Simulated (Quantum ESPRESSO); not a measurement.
## EuAl4: which magnetic order is lowest

Aim: find out which collinear order of EuAl4 costs least.

Calculated with Quantum ESPRESSO 7.5; PBE with U = 6 eV on Eu f (atomic projectors); plane waves with SSSP 1.3 efficiency PBE potentials, no spin-orbit coupling.

### Step 1. The structure

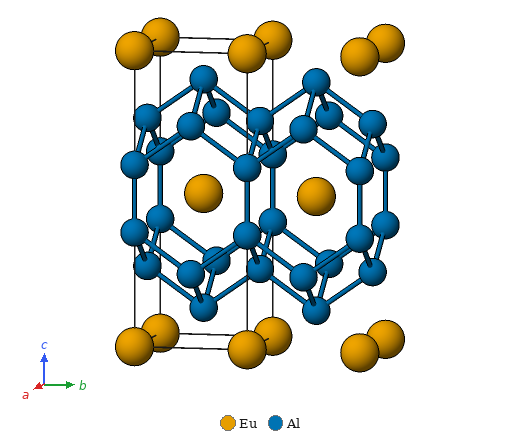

The starting structure, seen slightly off an axis (europium orange, aluminium blue). 1×2×1 cells are drawn. This picture shows the conventional cell, with its axes. Some periodic images of atoms are drawn too.

The cell comes from Materials Project 2023-11-01, a database of computed structures, and need not be the stable phase.

### Step 2. Run 1 (ferro +)

The signs are those of the starting moments on the seeded atoms, the atoms that are given a moment.

Input file pw.in:

```
&CONTROL
  calculation = 'scf'
  prefix = 'pwscf'
  outdir = './tmp'
  pseudo_dir = './pseudo'
  disk_io = 'nowf'
/
&SYSTEM
  ibrav = 0
  celldm(1) = 8
  nat = 5
  ntyp = 2
  ecutwfc = 50
  ecutrho = 400
  nbnd = 26
  occupations = 'smearing'
  smearing = 'fd'
  degauss = 0.00367493
  nspin = 2
  starting_magnetization(1) = 0.4118
  starting_magnetization(2) = 0
/
&ELECTRONS
  conv_thr = 1d-08
  electron_maxstep = 150
  mixing_beta = 0.3
/
ATOMIC_SPECIES
Eu    151.9640 Eu.paw.z_17.atompaw.wentzcovitch.v1.2.upf
Al     26.9815 Al.pbe-n-kjpaw_psl.1.0.0.UPF
CELL_PARAMETERS alat
  -0.5121006737754    0.5121006737754    1.3218541550691
   0.5121006737754   -0.5121006737754    1.3218541550691
   0.5121006737754    0.5121006737754   -1.3218541550691
ATOMIC_POSITIONS crystal
Eu      0.0000000000    0.0000000000    0.0000000000
Al      0.7500000000    0.2500000000    0.5000000000
Al      0.2500000000    0.7500000000    0.5000000000
Al      0.6142181400    0.6142181400    0.0000000000
Al      0.3857818600    0.3857818600    0.0000000000
K_POINTS automatic
10 10 10 0 0 0
HUBBARD {atomic}
U Eu-4f 6.0000
```

The run is started by

```bash
$ OMP_NUM_THREADS=1 mpirun -n 8 pw.x -nk 8 -in pw.in > pw.out
```

The log of the run:

```text
Program PWSCF v.7.5 starts

     file Eu.paw.z_17.atompaw.wentzcovitch.v1.2.upf: wavefunction(s)  6S 0P 5D 0D 4F 0F renormalized
     file Al.pbe-n-kjpaw_psl.1.0.0.UPF: wavefunction(s)  3S 3P renormalized
     Message from routine setup:
     using ibrav=0 with symmetry is DISCOURAGED, use correct ibrav instead

     K-points division:     npool     =       8
     Subspace diagonalization in iterative solution of the eigenvalue problem:

     G-vector sticks info
     --------------------
     sticks:   dense  smooth     PW     G-vecs:    dense   smooth      PW
     Sum        3903    1949    649                95887    33855    6579

     Using Slab Decomposition

     bravais-lattice index     =            0
     lattice parameter (alat)  =       8.0000  a.u.
     unit-cell volume          =     709.9442 (a.u.)^3
     number of atoms/cell      =            5
     number of atomic types    =            2
     number of electrons       =        29.00
     number of Kohn-Sham states=           26
     kinetic-energy cutoff     =      50.0000  Ry
     charge density cutoff     =     400.0000  Ry
     scf convergence threshold =      1.0E-08
     mixing beta               =       0.3000
     number of iterations used =            8  plain     mixing
     Exchange-correlation= SLA  PW   PBX  PBC
                           (   1   4   3   4   0   0   0)
     Hubbard projectors: atomic
     Hubbard parameters of DFT+U (Dudarev formulation) in eV:
     U(Eu-4f) =  6.0000

     Internal variables: lda_plus_u =T, lda_plus_u_kind = 0

     Internal variables: orbital_resolved =F, hub_pot_fix =F, apply_U = F

     celldm(1)=   8.000000  celldm(2)=   0.000000  celldm(3)=   0.000000
     celldm(4)=   0.000000  celldm(5)=   0.000000  celldm(6)=   0.000000

     crystal axes: (cart. coord. in units of alat)
               a(1) = (  -0.512101   0.512101   1.321854 )
               a(2) = (   0.512101  -0.512101   1.321854 )
               a(3) = (   0.512101   0.512101  -1.321854 )

     reciprocal axes: (cart. coord. in units 2 pi/alat)
               b(1) = (  0.000000  0.976371  0.378257 )
               b(2) = (  0.976371  0.000000  0.378257 )
               b(3) = (  0.976371  0.976371  0.000000 )

     PseudoPot. # 1 for Eu read from file:
     Eu.paw.z_17.atompaw.wentzcovitch.v1.2.upf
     Pseudo is Projector augmented-wave + core cor, Zval = 17.0
     Generated using ATOMPAW code
     Shape of augmentation charge: BESSEL
     Using radial grid of 1109 points,  8 beta functions with:
                l(1) =   0
                l(2) =   0
                l(3) =   1
                l(4) =   1
                l(5) =   2
                l(6) =   2
                l(7) =   3
                l(8) =   3
     Q(r) pseudized with 0 coefficients

     PseudoPot. # 2 for Al read from file:
     Al.pbe-n-kjpaw_psl.1.0.0.UPF
     Pseudo is Projector augmented-wave + core cor, Zval =  3.0
     Generated using "atomic" code by A. Dal Corso  v.5.1
     Shape of augmentation charge: PSQ
     Using radial grid of 1135 points,  6 beta functions with:
                l(1) =   0
                l(2) =   0
                l(3) =   1
                l(4) =   1
                l(5) =   2
                l(6) =   2
     Q(r) pseudized with 0 coefficients

     atomic species   valence    mass     pseudopotential
     Eu               17.00   151.96400     Eu( 1.00)
     Al                3.00    26.98150     Al( 1.00)

     Starting magnetic structure
     atomic species   magnetization
     Eu              0.412
     Al              0.000

     16 Sym. Ops., with inversion, found

   Cartesian axes

     site n.     atom                  positions (alat units)
         1        Eu     tau(   1) = (   0.0000000   0.0000000   0.0000000  )
         2        Al     tau(   2) = (   0.0000000   0.5121007   0.6609271  )
         3        Al     tau(   3) = (   0.5121007   0.0000000   0.6609271  )
         4        Al     tau(   4) = (   0.0000000  -0.0000000   1.6238136  )
         5        Al     tau(   5) = (   0.0000000   0.0000000   1.0198947  )

     number of k points=   102  Fermi-Dirac smearing, width (Ry)=  0.0037

     Number of k-points >= 100: set verbosity='high' to print them.

     Dense  grid:    95887 G-vectors     FFT dimensions: (  80,  80,  80)

     Smooth grid:    33855 G-vectors     FFT dimensions: (  60,  60,  60)

     Generating pointlists ...
     new r_m :   0.3237 (alat units)  2.5893 (a.u.) for type    1
     new r_m :   0.2491 (alat units)  1.9929 (a.u.) for type    2

     Initial potential from superposition of free atoms

     starting charge      28.9861, renormalised to      29.0000

     STARTING HUBBARD OCCUPATIONS:

     =================== HUBBARD OCCUPATIONS ===================
     ------------------------ ATOM    1 ------------------------
     Tr[ns(  1)] (up, down, total) =   6.00000  0.00000  6.00000
     Atomic magnetic moment for atom   1 =   6.00000
     [... lines left out ...]
     Number of occupied Hubbard levels =    6.0000

     Atomic wfc used for Hubbard projectors are NOT orthogonalized

     Starting wfcs are   48 randomized atomic wfcs
     Checking if some PAW data can be deallocated...

     Self-consistent Calculation

     iteration #  1     ecut=    50.00 Ry     beta= 0.30
     Davidson diagonalization with overlap
     ethr =  1.00E-02,  avg # of iterations =  3.6

     =================== HUBBARD OCCUPATIONS ===================
     ------------------------ ATOM    1 ------------------------
     Tr[ns(  1)] (up, down, total) =   6.99939  0.01546  7.01484
     Atomic magnetic moment for atom   1 =   6.98393
     [... lines left out ...]
     Number of occupied Hubbard levels =    7.0148

     total energy              =    -800.41656661 Ry
     estimated scf accuracy    <       0.56799800 Ry

     total magnetization       =     7.37 Bohr mag/cell
     absolute magnetization    =     7.66 Bohr mag/cell

     iteration #  2     ecut=    50.00 Ry     beta= 0.30
     Davidson diagonalization with overlap
     ethr =  1.96E-03,  avg # of iterations =  2.5

     total energy              =    -800.56777564 Ry
     estimated scf accuracy    <       0.11438617 Ry

     total magnetization       =     7.16 Bohr mag/cell
     absolute magnetization    =     7.40 Bohr mag/cell

     iteration #  3     ecut=    50.00 Ry     beta= 0.30
     Davidson diagonalization with overlap
     ethr =  3.94E-04,  avg # of iterations =  8.3

     total energy              =    -800.60722889 Ry
     estimated scf accuracy    <       0.04012190 Ry

     total magnetization       =     7.13 Bohr mag/cell
     absolute magnetization    =     7.37 Bohr mag/cell

     [... further iterations left out ...]

     iteration # 10     ecut=    50.00 Ry     beta= 0.30
     Davidson diagonalization with overlap
     ethr =  1.57E-08,  avg # of iterations =  2.4

     total energy              =    -800.62067632 Ry
     estimated scf accuracy    <       0.00000204 Ry

     total magnetization       =     7.05 Bohr mag/cell
     absolute magnetization    =     7.27 Bohr mag/cell

     iteration # 11     ecut=    50.00 Ry     beta= 0.30
     Davidson diagonalization with overlap
     ethr =  7.03E-09,  avg # of iterations =  1.8

     total energy              =    -800.62067689 Ry
     estimated scf accuracy    <       0.00000001 Ry

     total magnetization       =     7.05 Bohr mag/cell
     absolute magnetization    =     7.27 Bohr mag/cell

     iteration # 12     ecut=    50.00 Ry     beta= 0.30
     Davidson diagonalization with overlap
     ethr =  4.41E-11,  avg # of iterations =  5.3

     total energy              =    -800.62067698 Ry
     estimated scf accuracy    <       0.00000015 Ry

     total magnetization       =     7.05 Bohr mag/cell
     absolute magnetization    =     7.27 Bohr mag/cell

     iteration # 13     ecut=    50.00 Ry     beta= 0.30
     Davidson diagonalization with overlap
     ethr =  4.41E-11,  avg # of iterations =  3.4

     Magnetic moment per site  (integrated on atomic sphere of radius R)
     atom   1 (R=0.324)  charge= 15.2275  magn=  6.9155
     atom   2 (R=0.249)  charge=  1.2070  magn= -0.0181
     atom   3 (R=0.249)  charge=  1.2070  magn= -0.0181
     atom   4 (R=0.249)  charge=  1.2787  magn= -0.0121
     atom   5 (R=0.249)  charge=  1.2787  magn= -0.0121

     End of self-consistent calculation

     =================== HUBBARD OCCUPATIONS ===================
     ------------------------ ATOM    1 ------------------------
     Tr[ns(  1)] (up, down, total) =   6.90164  0.00967  6.91132
     Atomic magnetic moment for atom   1 =   6.89197
     [... lines left out ...]
     Number of occupied Hubbard levels =    6.9113

     Number of k-points >= 100: set verbosity='high' to print the bands.

     the Fermi energy is     8.5414 ev

!    total energy              =    -800.62067702 Ry
     total all-electron energy =     -2585.191803 Ry
     estimated scf accuracy    <          2.6E-10 Ry
     smearing contrib. (-TS)   =      -0.00097054 Ry
     internal energy E=F+TS    =    -800.61970648 Ry

     The total energy is F=E-TS. E is the sum of the following terms:
     one-electron contribution =    -111.49382176 Ry
     hartree contribution      =      73.72192379 Ry
     xc contribution           =     -31.70727502 Ry
     ewald contribution        =    -135.64980331 Ry
     Hubbard energy            =       0.02349809 Ry
     one-center paw contrib.   =    -595.51422827 Ry

     total magnetization       =     7.05 Bohr mag/cell
     absolute magnetization    =     7.27 Bohr mag/cell

     convergence has been achieved in  13 iterations

=------------------------------------------------------------------------------=
   JOB DONE.
=------------------------------------------------------------------------------=
```

Wall time 3 min (8 MPI ranks of Arm Neoverse V2, shared host); peak memory 2.5 GiB.

Spin moment in the atom's sphere by atom:

```
atom  spin moment in the atom's sphere (μB)
 Eu1                                   6.92
 Al2                                  -0.02
 Al3                                  -0.02
 Al4                                  -0.01
 Al5                                  -0.01
```

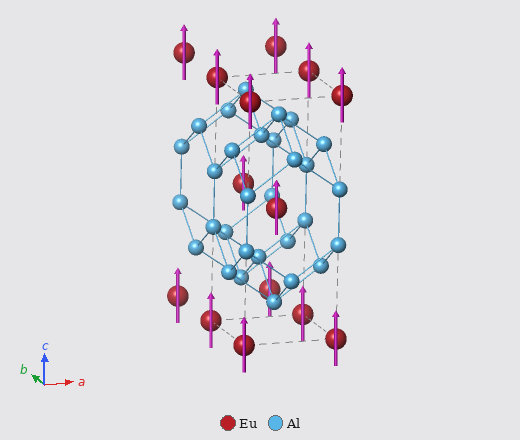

Spin moment in the atom's sphere as arrows, the longest 6.92 μB. Up and down stand for the sign. Arrows give size and sign along the axis of quantisation, drawn up and down the page. 1×2×1 conventional cells are drawn. Some periodic images of atoms are drawn too.

Read from the output:

```
smearing term TS       : 0.01320 eV
magnetization          : 7.047 μB
absolute magnetization : 7.269 μB
final state            : ferromagnetic
```

(Part 1 of 2 ends here.)

[Logs and program files are shortened in this print: banners, set-up blocks, solver, clock and traceback lines can be left out without a mark of their own.]

[Logs are printed without paths, hosts, clocks, repeated set-up lines and the standing remarks that a program may print on its own settings, such as how far it seeks lower states.]

[Hosts, paths, dates, database ids (printed as entryN), source tags and the programs' standing remarks are cut or masked in the printed files.]

[Where a cell is said to come from a database of computed structures, the database is the Materials Project.]
